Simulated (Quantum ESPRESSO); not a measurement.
# Counting the atoms in a cell of LaBi

LaBi, cubic, space group Fm3̄m (No. 225), with a = 6.470 Å. Cell and atoms were relaxed with PBEsol with D3(BJ) dispersion in Quantum ESPRESSO.

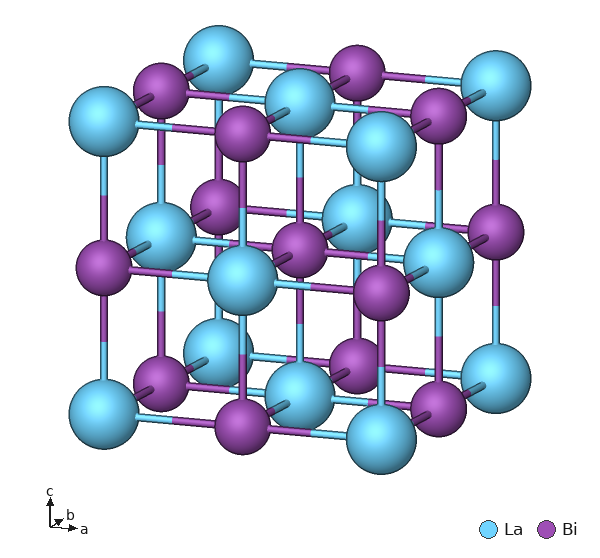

The picture shows more atoms than one cell owns: a corner is shared by eight cells, an edge by four and a face by two. That gives:

```
element        place  drawn  share of each  atoms
     La  at a corner      8            1/8      1
     La    on a face      6            1/2      3
     Bi   on an edge     12            1/4      3
     Bi       inside      1              1      1
```

So the cell holds 4 La and 4 Bi, which is four formula units of LaBi.

Its volume is 270.84 Å³ and the atoms in it weigh 1391.54 u, so the density is 1391.54 × 1.6605 / 270.84 = 8.53 g/cm³.

Run time: 58 s on 8 MPI ranks of AMD EPYC 9R45 (Zen 5), shared host (Quantum ESPRESSO's pw.x, cell relaxation, PBEsol+D3(BJ), LaBi, 2 atoms, k-mesh 8×8×8, cutoff 1496.6 eV).

[This study's Quantum ESPRESSO runs used version 7.5.]
